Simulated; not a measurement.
# Structure of BiTeI

BiTeI (space group P3m1, No. 156), with a = 4.261 Å and c = 6.592 Å. The picture shows the structure after relaxing cell and atoms with PBEsol with D3(BJ) dispersion.

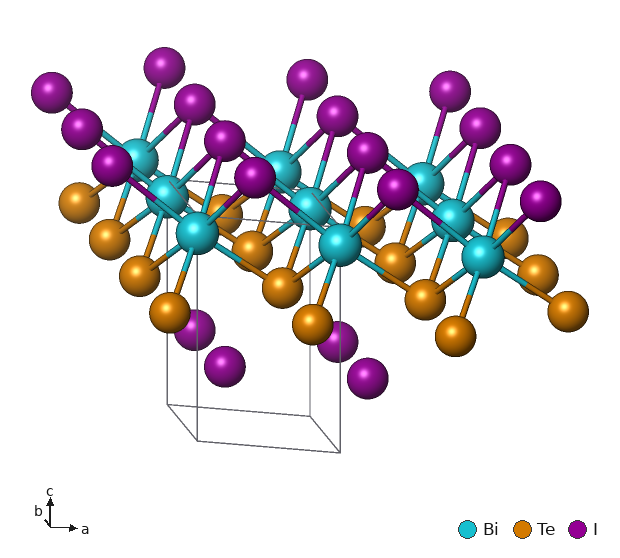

The frame is the conventional cell. Atoms beyond the cell are drawn where they complete the neighbours of those inside.

## Questions

1. By how many I or Te atoms is Bi surrounded, and in which shape?
2. And seen from Te: to which atoms is it bound?
3. And seen from I: to which atoms is it bound?

## Answers

1. Three Te and three I, at the corners of a distorted octahedron, three at 3.00 Å and three at 3.23 Å.
2. To three Bi.
3. To three Bi.

The run (cell relaxation, PBEsol+D3(BJ), BiTeI, 3 atoms, k-mesh 9×9×4, cutoff 420 eV) took 15 s on 8 threads of Arm Neoverse N1, shared host.
